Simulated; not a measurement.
# Counting the atoms in a cell of LaAl₄

LaAl₄, tetragonal, space group I4/mmm (No. 139), with a = 4.304 Å and c = 11.210 Å. This is the relaxed structure, by PBEsol.

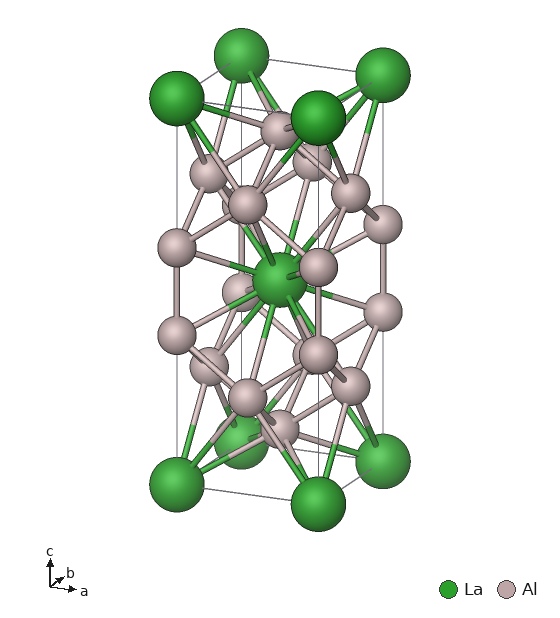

An atom on a face belongs half to this cell, one on an edge a quarter and one at a corner an eighth, since the neighbouring cells share it. That gives:

| element | place | drawn | share of each | atoms |
| --- | --- | --- | --- | --- |
| La | at a corner | 8 | 1/8 | 1 |
| La | inside | 1 | 1 | 1 |
| Al | on an edge | 8 | 1/4 | 2 |
| Al | on a face | 8 | 1/2 | 4 |
| Al | inside | 2 | 1 | 2 |

So the cell holds 2 La and 8 Al, which is two formula units of LaAl₄.

Its volume is 207.65 Å³ and the atoms in it weigh 493.66 u, so the density is 493.66 × 1.6605 / 207.65 = 3.95 g/cm³.

The structure is taken as given: this run doesn't tell whether it is the form that the compound takes at room conditions.

The run (cell relaxation, PBEsol, LaAl4, 5 atoms, k-mesh 13×13×13, cutoff 420 eV) took 52 s on 4 threads of Intel Xeon Platinum 8488C (Sapphire Rapids), shared host.
